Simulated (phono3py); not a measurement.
# Lattice thermal conductivity of CaF₂ from first principles

Fluorite (CaF₂), cubic, space group Fm3̄m (No. 225), with a = 5.326 Å. LDA force constants from the unnamed code, conductivity by phono3py; third-order terms from a 4 × 4 × 4 supercell, between atoms up to 4.8 Å apart, 21 × 21 × 21 phonon wavevectors.

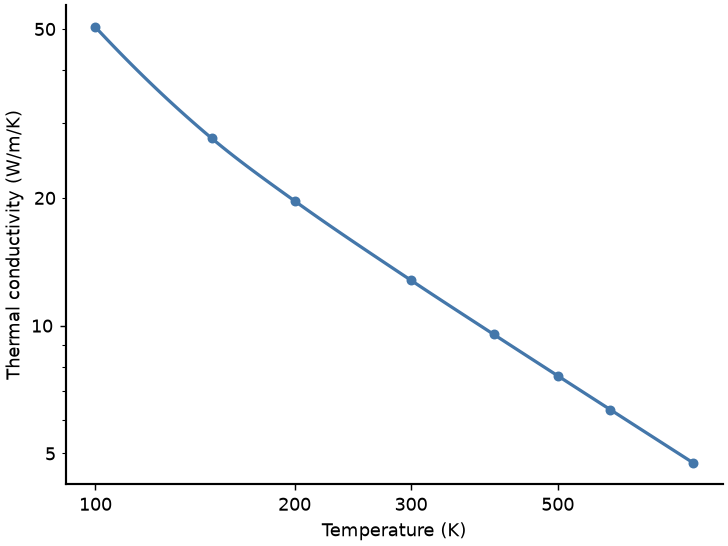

At 300 K the lattice conducts 13 W/m/K. From 300 K up the conductivity falls as T to the power −1.01, close to the 1/T that scattering between three phonons gives. Three-phonon scattering and scattering by natural isotopes are included in the relaxation-time approximation, which counts normal processes as resistive and so tends to lie low. Four-phonon processes, which would lower the values, aren't included, nor are surfaces and defects, which limit real samples at low temperature.

Values given without a source come from calculations.

Cost of the run (phono3py, three-phonon scattering from given force constants, LDA, CaF2, 3 atoms in the unit cell, supercell 8×8×8, third-order supercell 4×4×4, dense mesh 21×21×21): 21 min of wall time on 8 threads of AMD EPYC 7R43 (Zen 3), shared host. The earlier runs whose files it reads are not counted.
